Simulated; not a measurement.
# Optical response of AgI

AgI (space group F4̄3m, No. 216), with a = 6.473 Å. The response was computed with LDA, from independent transitions between the bands, on a mesh of 8 × 8 × 8 k-points, with Gaussian lines of 0.25 eV full width.

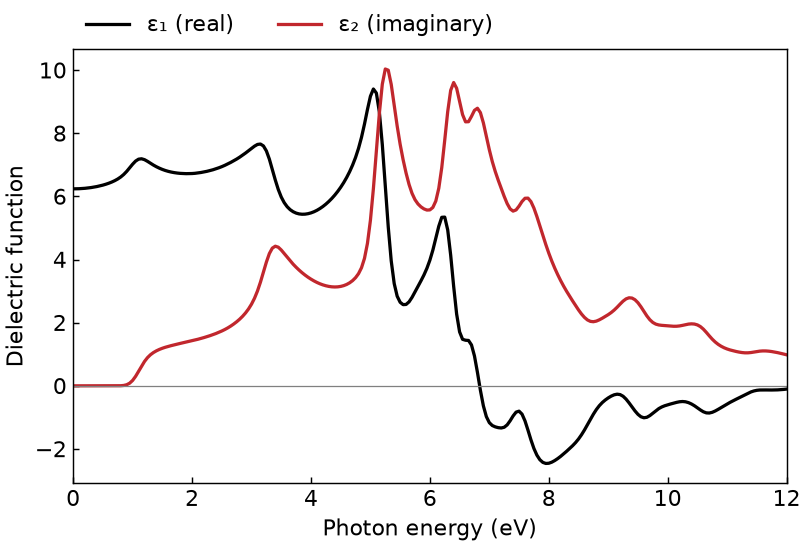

**What refractive index does the plot give for light well below the gap?** √6.24 = 2.50.

**At which photon energy is ε₂ largest?** At 5.2 eV, though the peak at 6.4 eV comes close.

Small bumps, above all near the onset, can be left over from the k-mesh. Excitons are missing, so measured absorption is stronger near its onset. Local fields are left out too. Two errors of the gap work against each other: LDA as a rule makes it too small, and leaving out spin–orbit coupling, which is sizeable for I, as a rule makes it too large.

Cost of the run (SCF and optical response, LDA, AgI, 2 atoms, k-mesh 6×6×6, cutoff 420 eV, dense mesh 8×8×8): 8.2 s of wall time on 4 threads of Intel Xeon Platinum 8559C (Emerald Rapids), shared host.
